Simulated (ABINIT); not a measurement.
# How the form of the self-energy moves the gap of CaSe (Fm-3m)

How much does the gap of CaSe (Fm-3m) depend on the approximation to the self-energy?

Calculated with ABINIT 10.8.3; PBE and many-body steps on it, plane waves.

The database entry behind the starting cell differs from later determinations by our own check (0.1 to 0.3 % short, probably kX units), so it need not match the best structure at ambient conditions.

## Step 1: Set-up

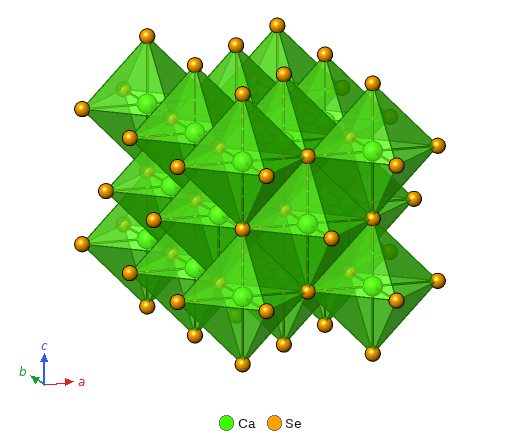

The cell as given, slightly off an axis (calcium green, selenium orange). 1×2×1 cells are drawn. This picture shows the conventional cell, with its axes. Some periodic images of atoms are drawn too.

The cell and positions come from the Crystallography Open Database and are kept as given unless a step says otherwise.

## Step 2: Empty states on the mesh, 4×4×4 mesh, 92 bands

This step: ABINIT 10.8.3; DFT, PBE, plane waves, norm-conserving pseudopotentials.

The sums over transitions need many empty states on a uniform mesh; this step solves for them.

The input, run.abi:

```
acell 3*1.0 Angstrom
rprim 
  -0.000000000000 2.956000000000 2.956000000000
  2.956000000000 -0.000000000000 2.956000000000
  2.956000000000 2.956000000000 -0.000000000000
ntypat 2
znucl 20 34
natom 2
typat 1 2
xred 
  0.000000000000 0.000000000000 0.000000000000
  0.500000000000 0.500000000000 0.500000000000
pp_dirpath "pseudos"
pseudos "Ca.upf, Se.upf"
ecut 39
ngkpt 4 4 4
nshiftk 1
shiftk 0 0 0
kptopt 1
chksymbreak 0
iscf -2
irdden 1
istwfk *1
nband 92
nbdbuf 8
tolwfr 1e-09
nstep 60
prtvol 0
indata_prefix "in"
outdata_prefix "out"
tmpdata_prefix "tmp"
```

Launch:

```
> OMP_NUM_THREADS=1 mpirun -n 4 abinit run.abi > log
```

Numbers of over 12 decimals in the logs are rounded to 6 here.

What it wrote:

```text
.Version 10.8.3 of ABINIT. v10.8.2 released Aug 2026.

 Symmetries : space group Fm -3 m (#225); Bravais cF (face-center cubic)
[... echo of the input left out ...]
== DATASET  1 ==================================================================
-   mpi_nproc: 4, omp_nthreads: 1 (-1 if OMP is not activated)

--- !DatasetInfo
iteration_state: {dtset: 1, }
dimensions: {natom: 2, nkpt: 8, mband: 92, nsppol: 1, nspinor: 1, nspden: 1, mpw: 4088, }
cutoff_energies: {ecut:  39.0, pawecutdg:  -1.0, }
[...]
2.33665    2.40789    2.40789    2.40789    2.45630    2.45630    2.57338    2.57338
   2.57338    2.66456    2.68529    2.68529    2.68529    2.71336    2.71336    2.71336
   2.73832    2.73832    2.75823    2.82474
 prteigrs : prtvol=0 or 1, do not print more k-points.

== END DATASET(S) ==============================================================
================================================================================

 -outvars: echo values of variables after computation  --------
            nband          92
             nkpt           8
          spgroup         225
 [... the other variables as echoed above ...]

 Calculation completed.
```

Elapsed: 44 s, on 4 MPI ranks of Arm Neoverse N1, shared host; peak memory 0.33 GiB; 3 min of CPU time.

This step gave:

```
gap                                                           : 2.029 eV
k of the valence top                                          : 0, 0, 0
k of the conduction bottom                                    : 0.5, 0.5, 0
least direct gap                                              : 2.963 eV
k points computed                                             : 8
lowest point of the top converged band, above the valence top : 62.8025 eV
```

On this mesh the gap is 2.029 eV.

The density comes from a self-consistent run that is not shown.

## Step 3: Screening, 4×4×4 mesh, 84 bands, screening to 152.4 eV

The RPA dielectric matrix is built and inverted for each q.

This step: RPA screening on PBE, plane waves, norm-conserving pseudopotentials.

run.abi, as its differences from that of step 2:

```diff
@@ -20,10 +20,11 @@
 chksymbreak 0
-iscf -2
-irdden 1
 istwfk *1
-nband 92
-nbdbuf 8
-tolwfr 1e-09
-nstep 60
-prtvol 0
+occopt 1
+irdwfk 1
+optdriver 3
+nband 84
+ecuteps 5.6
+inclvkb 2
+awtr 1
+symchi 1
 indata_prefix "in"
```

What it wrote:

```text
.Version 10.8.3 of ABINIT. v10.8.2 released Aug 2026.

 Symmetries : space group Fm -3 m (#225); Bravais cF (face-center cubic)
[... echo of the input left out ...]
== DATASET  1 ==================================================================
-   mpi_nproc: 4, omp_nthreads: 1 (-1 if OMP is not activated)

--- !DatasetInfo
iteration_state: {dtset: 1, }
dimensions: {natom: 2, nkpt: 8, mband: 84, nsppol: 1, nspinor: 1, nspden: 1, mpw: 4088, }
cutoff_energies: {ecut:  39.0, pawecutdg:  -1.0, }
electrons: {nelect:   2.60000000E+01, charge:   0.00000000E+00, occopt:   1.00000000E+00, tsmear:   1.00000000E-02, }

 SCREENING: Calculation of the susceptibility and dielectric matrices

 Based on a program developped by R.W. Godby, V. Olevano, G. Onida, and L. Reining.
 Incorporated in ABINIT by V. Olevano, G.-M. Rignanese, and M. Torrent.
.Using double precision arithmetic ; gwpc =  8

[... cell and pseudopotentials left out ...]
--------------------------------------------------------------------------------

 ==== K-mesh for the wavefunctions ====
 Number of points in the irreducible wedge :     8
[... list of points left out ...]
 Together with 48 symmetry operations and time-reversal symmetry
 yields    64 points in the full Brillouin Zone.

 ==== Q-mesh for the screening function ====
 Number of points in the irreducible wedge :     8
[... list of points left out ...]
 Together with 48 symmetry operations and time-reversal symmetry
 yields    64 points in the full Brillouin Zone.

 setmesh: FFT mesh size selected  =    32x   32x   32
          total number of points  =        32768

 vcoul_init : cutoff-mode = AUXILIARY_FUNCTION
 q-points for optical limit:   1
     1)      0.000010    0.000020    0.000030

- screening: taking advantage of time-reversal symmetry
- Maximum band index for partially occupied states nbvw = 13
- Remaining bands to be divided among processors   nbcw = 71
- Number of bands treated by each node ~17

 Number of electrons calculated from density =   26.0000; Expected =   26.0000
 average of density, n =  0.074582
 r_s =    1.4738
 omega_plasma =   26.3434 [eV]

 calculating chi0 at frequencies [eV] :
  1    0.000000E+00    0.000000E+00
  2    0.000000E+00    2.634343E+01

--------------------------------------------------------------------------------
  q-point number  1        q = ( 0.000000, 0.000000, 0.000000) [r.l.u.]
--------------------------------------------------------------------------------
[... chi0 elements left out ...]
 For q-point:  0.000010 0.000020 0.000030
  dielectric constant =   5.8572
  dielectric constant without local fields =   6.8245

  Average fulfillment of the sum rule on Im[epsilon] for q-point    1 :     53.59  [%]
[... wings left out ...]
  q-point number  2        q = ( 0.250000, 0.000000, 0.000000) [r.l.u.]
--------------------------------------------------------------------------------
[... chi0 elements left out ...]
  Average fulfillment of the sum rule on Im[epsilon] for q-point    2 :     63.03  [%]

 [... 6 further q-points ...]
```

Elapsed: 55 s, on 4 MPI ranks; peak memory 0.94 GiB.

Numbers from this step:

| Item | Value |
| --- | --- |
| ε∞ with local fields, on this mesh, along the program's q direction | 5.857 |
| the same without local fields | 6.824 |
| plasma frequency | 26.34 eV |
| plane waves in the screening matrix | 229 |

Local fields lower ε∞ by 14 %. On a Γ-centred mesh this coarse the value itself is usually too large, while a short band sum pulls it down.

## Step 4: G0W0, Godby-Needs plasmon pole

The self-energy is evaluated for the states that the input lists, and the levels follow from it, in one-shot runs by the linearised quasiparticle equation.

This step: G0W0 on PBE, plane waves, norm-conserving pseudopotentials.

run.abi, as its differences from that of step 3:

```diff
@@ -23,8 +23,17 @@
 irdwfk 1
-optdriver 3
+optdriver 4
 nband 84
+gwcalctyp 0
+ecutsigx 39
+symsigma 1
+nkptgw 2
+kptgw 
+  0.0000000000 0.0000000000 0.0000000000
+  0.5000000000 0.5000000000 0.0000000000
+bdgw 
+  11 17
+  12 15
 ecuteps 5.6
-inclvkb 2
-awtr 1
-symchi 1
+irdscr 1
+ppmodel 1
 indata_prefix "in"
```

What it wrote:

```text
.Version 10.8.3 of ABINIT. v10.8.2 released Aug 2026.

 Symmetries : space group Fm -3 m (#225); Bravais cF (face-center cubic)
[... echo of the input left out ...]
== DATASET  1 ==================================================================
-   mpi_nproc: 4, omp_nthreads: 1 (-1 if OMP is not activated)

--- !DatasetInfo
iteration_state: {dtset: 1, }
dimensions: {natom: 2, nkpt: 8, mband: 84, nsppol: 1, nspinor: 1, nspden: 1, mpw: 4088, }
cutoff_energies: {ecut:  39.0, pawecutdg:  -1.0, }
electrons: {nelect:   2.60000000E+01, charge:   0.00000000E+00, occopt:   1.00000000E+00, tsmear:   1.00000000E-02, }

 SIGMA: Calculation of the GW corrections

 Based on a program developped by R.W. Godby, V. Olevano, G. Onida, and L. Reining.
 Incorporated in ABINIT by V. Olevano, G.-M. Rignanese, and M. Torrent.
.Using double precision arithmetic ; gwpc =  8

[... cell and pseudopotentials left out ...]
--------------------------------------------------------------------------------

 ==== K-mesh for the wavefunctions ====
 Number of points in the irreducible wedge :     8
[... list of points left out ...]
 Together with 48 symmetry operations and time-reversal symmetry
 yields    64 points in the full Brillouin Zone.

 ==== Q-mesh for screening function ====
 Number of points in the irreducible wedge :     8
[... list of points left out ...]
 Together with 48 symmetry operations and time-reversal symmetry
 yields    64 points in the full Brillouin Zone.

 vcoul_init : cutoff-mode = AUXILIARY_FUNCTION
 q-points for optical limit:   1
     1)      0.000010    0.000020    0.000030
 setmesh: FFT mesh size selected  =    45x   45x   45
          total number of points  =        91125

 Number of electrons calculated from density =   26.0000; Expected =   26.0000
 average of density, n =  0.074582
 r_s =    1.4738
 omega_plasma =   26.3434 [eV]

 === KS Band Gaps ===
  >>>> For spin  1
   Minimum direct gap =   2.9634 [eV], located at k-point      :   0.5000  0.5000  0.0000
   Fundamental gap    =   2.0290 [eV], Top of valence bands at :   0.0000  0.0000  0.0000
                                       Bottom of conduction at :   0.5000  0.5000  0.0000
 SIGMA fundamental parameters:
 PLASMON POLE MODEL  1
 number of plane-waves for SigmaX                 4015
 number of plane-waves for SigmaC and W            229
 number of plane-waves for wavefunctions          4015
 number of bands                                    84
 number of independent spin polarizations            1
 number of spinorial components                      1
 number of k-points in IBZ                           8
 number of q-points in IBZ                           8
 number of symmetry operations                      48
 number of k-points in BZ                           64
 number of q-points in BZ                           64
 number of frequencies for dSigma/dE                 9
 frequency step for dSigma/dE [eV]                0.25
 number of omega for Sigma on real axis              0
 max omega for Sigma on real axis  [eV]           0.00
 zcut for avoiding poles [eV]                     0.10

 EPSILON^-1 parameters (SCR file):
 dimension of the eps^-1 matrix on file            229
 dimension of the eps^-1 matrix used               229
 number of plane-waves for wavefunctions          4015
 number of bands                                    84
 number of q-points in IBZ                           8
 number of frequencies                               2
 number of real frequencies                          1
 number of imag frequencies                          1

 matrix elements of self-energy operator (all in [eV])

 Perturbative Calculation

--- !SelfEnergy_ee
iteration_state: {dtset: 1, }
kpoint     : [   0.000,    0.000,    0.000, ]
spin       : 1
KS_gap     :    3.353
QP_gap     :    5.008
Delta_QP_KS:    1.655
data: !SigmaeeData |
     Band     E0 <VxcDFT>   SigX SigC(E0)      Z dSigC/dE  Sig(E)    E-E0       E
       11   4.147 -13.595 -17.315   1.955   0.801  -0.248 -15.009  -1.414   2.733
       12   4.147 -13.595 -17.315   1.955   0.801  -0.248 -15.009  -1.414   2.733
       13   4.147 -13.595 -17.315   1.955   0.801  -0.248 -15.009  -1.414   2.733
       14   7.500 -10.232  -6.253  -3.686   0.822  -0.216  -9.991   0.241   7.741
       15   7.856 -12.066  -6.082  -4.274   0.810  -0.235 -10.681   1.385   9.240
       16   7.856 -12.066  -6.082  -4.274   0.810  -0.235 -10.681   1.385   9.240
       17   7.856 -12.066  -6.082  -4.274   0.810  -0.235 -10.681   1.385   9.240

--- !SelfEnergy_ee
iteration_state: {dtset: 1, }
kpoint     : [   0.500,    0.500,    0.000, ]
spin       : 1
KS_gap     :    2.963
QP_gap     :    5.253
Delta_QP_KS:    2.290
data: !SigmaeeData |
     Band     E0 <VxcDFT>   SigX SigC(E0)      Z dSigC/dE  Sig(E)    E-E0       E
       12   3.213 -12.862 -16.804   2.131   0.798  -0.254 -14.307  -1.445   1.768
       13   3.213 -12.862 -16.804   2.131   0.798  -0.254 -14.307  -1.445   1.768
       14   6.176 -10.037  -5.296  -3.709   0.819  -0.220  -9.191   0.845   7.021
       15   9.186 -14.979  -8.054  -4.424   0.802  -0.247 -12.972   2.007  11.193

== END DATASET(S) ==============================================================
================================================================================

 -outvars: echo values of variables after computation  --------
           etotal      0.0000000000E+00
            nband          84
             nkpt           8
          spgroup         225
 [... the other variables as echoed above ...]

 Calculation completed.
```

Elapsed: 16 s, on 4 MPI ranks; peak memory 0.92 GiB.

This step gave:

| Item | Value |
| --- | --- |
| G0W0 gap on the points computed | 4.288 eV |
| starting gap on the mesh | 2.029 eV |
| k of the valence top | 0, 0, 0 |
| k of the conduction bottom | 0.5, 0.5, 0 |
| Z at the valence top | 0.801 |
| Z at the conduction bottom | 0.819 |
| least direct G0W0 gap on the computed points | 5.008 eV |

The gap on the mesh goes from 2.03 eV to 4.29 eV, a correction of +2.26 eV.

## Step 5: G0W0, Hybertsen-Louie plasmon pole

run.abi, as its differences from that of step 4:

```diff
@@ -37,3 +37,3 @@
 irdscr 1
-ppmodel 1
+ppmodel 2
 indata_prefix "in"
```

What it wrote:

```text
.Version 10.8.3 of ABINIT. v10.8.2 released Aug 2026.

 Symmetries : space group Fm -3 m (#225); Bravais cF (face-center cubic)
[... echo of the input left out ...]
== DATASET  1 ==================================================================
-   mpi_nproc: 4, omp_nthreads: 1 (-1 if OMP is not activated)

--- !DatasetInfo
iteration_state: {dtset: 1, }
dimensions: {natom: 2, nkpt: 8, mband: 84, nsppol: 1, nspinor: 1, nspden: 1, mpw: 4088, }
cutoff_energies: {ecut:  39.0, pawecutdg:  -1.0, }
electrons: {nelect:   2.60000000E+01, charge:   0.00000000E+00, occopt:   1.00000000E+00, tsmear:   1.00000000E-02, }

 SIGMA: Calculation of the GW corrections

 Based on a program developped by R.W. Godby, V. Olevano, G. Onida, and L. Reining.
 Incorporated in ABINIT by V. Olevano, G.-M. Rignanese, and M. Torrent.
.Using double precision arithmetic ; gwpc =  8

[... cell and pseudopotentials left out ...]
--------------------------------------------------------------------------------

 ==== K-mesh for the wavefunctions ====
 Number of points in the irreducible wedge :     8
[... list of points left out ...]
 Together with 48 symmetry operations and time-reversal symmetry
 yields    64 points in the full Brillouin Zone.

 ==== Q-mesh for screening function ====
 Number of points in the irreducible wedge :     8
[... list of points left out ...]
 Together with 48 symmetry operations and time-reversal symmetry
 yields    64 points in the full Brillouin Zone.

 vcoul_init : cutoff-mode = AUXILIARY_FUNCTION
 q-points for optical limit:   1
     1)      0.000010    0.000020    0.000030
 setmesh: FFT mesh size selected  =    45x   45x   45
          total number of points  =        91125

 Number of electrons calculated from density =   26.0000; Expected =   26.0000
[...]
number of omega for Sigma on real axis              0
 max omega for Sigma on real axis  [eV]           0.00
 zcut for avoiding poles [eV]                     0.10

 EPSILON^-1 parameters (SCR file):
 dimension of the eps^-1 matrix on file            229
 dimension of the eps^-1 matrix used               229
 number of plane-waves for wavefunctions          4015
 number of bands                                    84
 number of q-points in IBZ                           8
 number of frequencies                               2
 number of real frequencies                          1
 number of imag frequencies                          1

 matrix elements of self-energy operator (all in [eV])

 Perturbative Calculation

--- !SelfEnergy_ee
iteration_state: {dtset: 1, }
kpoint     : [   0.000,    0.000,    0.000, ]
spin       : 1
KS_gap     :    3.353
QP_gap     :    4.914
Delta_QP_KS:    1.561
data: !SigmaeeData |
     Band     E0 <VxcDFT>   SigX SigC(E0)      Z dSigC/dE  Sig(E)    E-E0       E
       11   4.147 -13.595 -17.315   1.740   0.859  -0.164 -15.296  -1.702   2.445
       12   4.147 -13.595 -17.315   1.740   0.859  -0.164 -15.296  -1.702   2.445
       13   4.147 -13.595 -17.315   1.740   0.859  -0.164 -15.296  -1.702   2.445
[...]
--- !SelfEnergy_ee
iteration_state: {dtset: 1, }
kpoint     : [   0.500,    0.500,    0.000, ]
spin       : 1
KS_gap     :    2.963
QP_gap     :    5.344
Delta_QP_KS:    2.381
data: !SigmaeeData |
     Band     E0 <VxcDFT>   SigX SigC(E0)      Z dSigC/dE  Sig(E)    E-E0       E
[...]
14   6.176 -10.037  -5.296  -4.037   0.870  -0.150  -9.425   0.612   6.788
       15   9.186 -14.979  -8.054  -4.624   0.860  -0.163 -13.000   1.979  11.165

== END DATASET(S) ==============================================================
================================================================================

 -outvars: echo values of variables after computation  --------
           etotal      0.0000000000E+00
            nband          84
             nkpt           8
          spgroup         225
 [... the other variables as echoed above ...]

 Calculation completed.
```

The job ended after 16 s (4 MPI ranks; peak memory 0.9 GiB).

Numbers from this step:

```yaml
g0w0_gap_on_the_points_computed: 4.343 eV
starting_gap_on_the_mesh: 2.029 eV
k_of_the_valence_top: 0, 0, 0
k_of_the_conduction_bottom: 0.5, 0.5, 0
z_at_the_valence_top: 0.859
z_at_the_conduction_bottom: 0.87
least_direct_g0w0_gap_on_the_computed_points: 4.914 eV
```

Against G0W0 in ABINIT (4×4×4 mesh, 84 bands, screening to 152.4 eV, Godby-Needs plasmon pole), the gap moves by +0.055 eV.

## Step 6: G0W0, von der Linden-Horsch plasmon pole

run.abi, as its differences from that of step 5:

```diff
@@ -37,3 +37,3 @@
 irdscr 1
-ppmodel 2
+ppmodel 3
 indata_prefix "in"
```

What it wrote:

```text
.Version 10.8.3 of ABINIT. v10.8.2 released Aug 2026.

 Symmetries : space group Fm -3 m (#225); Bravais cF (face-center cubic)
[... echo of the input left out ...]
== DATASET  1 ==================================================================
-   mpi_nproc: 4, omp_nthreads: 1 (-1 if OMP is not activated)

--- !DatasetInfo
iteration_state: {dtset: 1, }
dimensions: {natom: 2, nkpt: 8, mband: 84, nsppol: 1, nspinor: 1, nspden: 1, mpw: 4088, }
cutoff_energies: {ecut:  39.0, pawecutdg:  -1.0, }
[...]
Band     E0 <VxcDFT>   SigX SigC(E0)      Z dSigC/dE  Sig(E)    E-E0       E
[...]
14   6.176 -10.037  -5.296  -4.172   0.887  -0.127  -9.532   0.505   6.681
       15   9.186 -14.979  -8.054  -4.662   0.875  -0.142 -12.998   1.981  11.167

== END DATASET(S) ==============================================================
================================================================================

 -outvars: echo values of variables after computation  --------
           etotal      0.0000000000E+00
            nband          84
             nkpt           8
          spgroup         225
 [... the other variables as echoed above ...]

 Calculation completed.
```

The job ended after 10 s (4 MPI ranks; peak memory 0.89 GiB; 40 s of CPU time).

This step gave:

| Property | Result |
| --- | --- |
| G0W0 gap on the points computed | 4.424 eV |
| starting gap on the mesh | 2.029 eV |
| k of the valence top | 0, 0, 0 |
| k of the conduction bottom | 0.5, 0.5, 0 |
| least direct G0W0 gap on the computed points | 5.089 eV |

Against G0W0 in ABINIT (4×4×4 mesh, 84 bands, screening to 152.4 eV, Godby-Needs plasmon pole), the gap moves by +0.136 eV.

[end of part 1 of 3]

[Paths, hosts, dates, memory and timing lines, banners, echoed tables and standing remarks are left out of the program output.]

[Logs are printed without paths, hosts, clocks, repeated set-up lines and the standing remarks that a program may print on its own settings, such as how far it seeks lower states.]

[Runs of the session that timed out or met a known fault of the program may be left out.]

[Hosts, paths, dates, database ids (printed as entryN), source tags and the programs' standing remarks are cut or masked in the printed files.]

[G0W0 gaps are taken among the corrected bands and points alone; a level outside them can change the order at an edge.]

[Where the unnamed code stands beside ABINIT at settings called matched, ABINIT's density can come from a denser mesh and the files from another edition; pairs whose starting gaps differed by over 0.03 eV were left out, so agreement reads better than it is.]
